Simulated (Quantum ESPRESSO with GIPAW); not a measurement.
# Why O(2) and O(1) differ in the NMR of H₂SeO₃

H₂SeO₃, orthorhombic, space group P2₁2₁2₁ (No. 19). The magnetic shielding tensors come from a GIPAW calculation (PBEsol, Quantum ESPRESSO), with the atoms as given. The method adds up four parts: the currents of the core electrons, of the valence electrons as smooth waves, and two corrections for what these waves miss close to the nucleus, one diamagnetic and one paramagnetic.

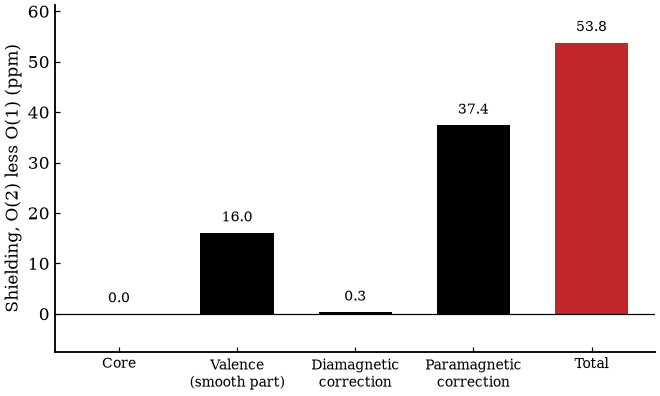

| site | neighbours | core | valence | diamagnetic corr. | paramagnetic corr. | shielding (ppm) |
| --- | --- | --- | --- | --- | --- | --- |
| O(1) | one Se at 1.67 Å | 270.5 | 7.8 | 17.1 | −258.0 | 37.4 |
| O(3) | the oxygen of a hydroxyl group | 270.5 | 16.1 | 17.4 | −239.9 | 64.1 |
| O(2) | the oxygen of a hydroxyl group | 270.5 | 23.8 | 17.4 | −220.5 | 91.2 |

O(2) is shielded by 53.8 ppm more than O(1). Most of this, 37.4 ppm, comes from the paramagnetic correction. The core part is that of the free atom and so the same on both. The paramagnetic part depends on how easily the field mixes filled with empty states around the atom, which is where neighbours and bonds tell.

Run time: 12 min on 8 MPI ranks of Arm Neoverse V2, shared host (Quantum ESPRESSO's gipaw.x, NMR shieldings, PBEsol, H2SeO3, 24 atoms, k-mesh 3×3×2, cutoff 65 Ry). The earlier runs whose files it reads are not counted.

[This study's Quantum ESPRESSO runs used a patched development version (8.0dev).]
